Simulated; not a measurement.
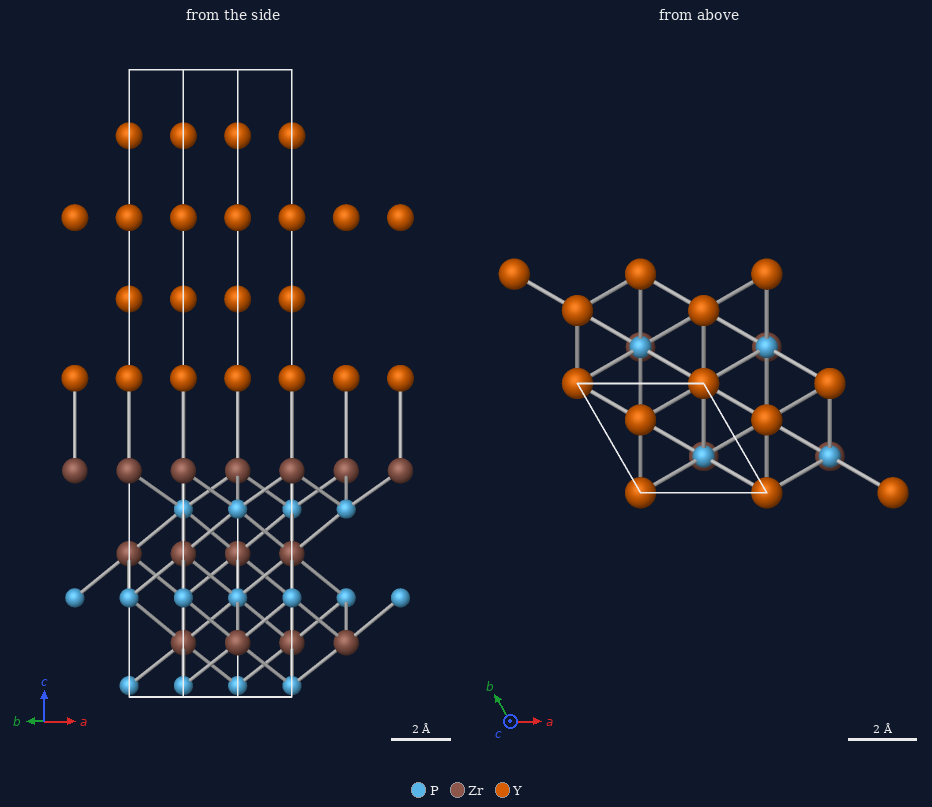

A ball-and-stick picture of a periodic stack of two materials, seen from the side and from above; the box is the simulation cell in a reduced setting, and 2×2 cells are drawn in the plane (a layer on the cell's face shows at both ends).

State the materials and surface orientations.

ZrP (1 1 1) (Fm-3m, 6 atoms) and Y (0 0 1) (P6_3/mmc, 4 atoms).

Give the in-plane cell and the period of the stack.

The in-plane vectors are 3.74 and 3.74 Å long, those of ZrP, to which Y is strained; the stack repeats after 21.6 Å.

The atoms and the stacking vector were relaxed with the program, DFT PBE, scalar-relativistic, plane waves, PAW, the in-plane cell held. The two parents, named as they started, are listed structures, not always the stable forms, and thin layers can change their stacking on relaxation.

Cost: the PBE cell relaxation behind this (10 atoms in its input) needed 2.3 min on 2 threads (processor not recorded). The program was a development build.
